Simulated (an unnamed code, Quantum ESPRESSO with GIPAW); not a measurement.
# Li₃AlH₆: the ²⁷Al central transition at 7.05 and 14.1 T

Li₃AlH₆, trigonal, space group R3̄ (No. 148). The magnetic shielding tensors come from a GIPAW calculation (PBEsol, Quantum ESPRESSO), after the atoms had been relaxed in the given cell. The field gradients at the nuclei come from a PBEsol calculation by the unnamed code on the same atoms. ²⁷Al has spin 5/2. Drawn is its central transition under fast spinning, to second order in the quadrupolar coupling, with 0.25 ppm of broadening; dotted lines mark the isotropic shifts.

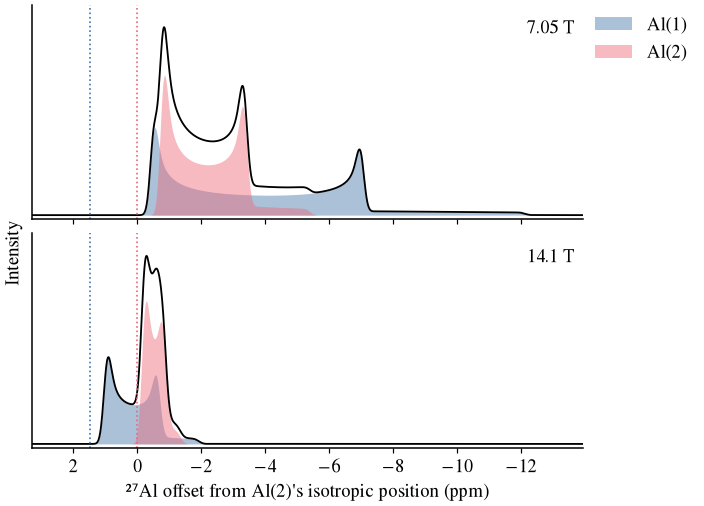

```
 site       neighbours  atoms in the computed cell  offset (ppm)  C_Q (MHz)     η
Al(1)  six H at 1.76 Å                           1           1.5       2.36  0.00
Al(2)  six H at 1.76 Å                           1           0.0       1.49  0.00
```

Each site gives one such line: its steps and horns come from crystallites in all orientations, not from several sites. The second-order effect pulls the line to the right of its isotropic position, the centre of gravity of Al(1) by 5.4 ppm at 7.05 T and by 1.4 ppm at 14.1 T. In ppm it falls with the square of the field, so the line also narrows by the same factor, 4.0. Al(1) has the larger coupling and therefore the broader line of the two.

Wall times in the study that this comes from, which may hold more runs than are used here (PBEsol, Li3AlH6, 20 atoms, k-mesh 3×3×3), on shared hosts:

| program | run | cutoff | hardware | wall time |
| --- | --- | --- | --- | --- |
| unnamed code | SCF and fields at the nuclei | 420 eV | 8 threads of Arm Neoverse V2 | 0.66 s |

Each time is that of one step. Some steps read the files of earlier runs, which need not all be listed here.

[This study's Quantum ESPRESSO runs used a patched development version (8.0dev).]
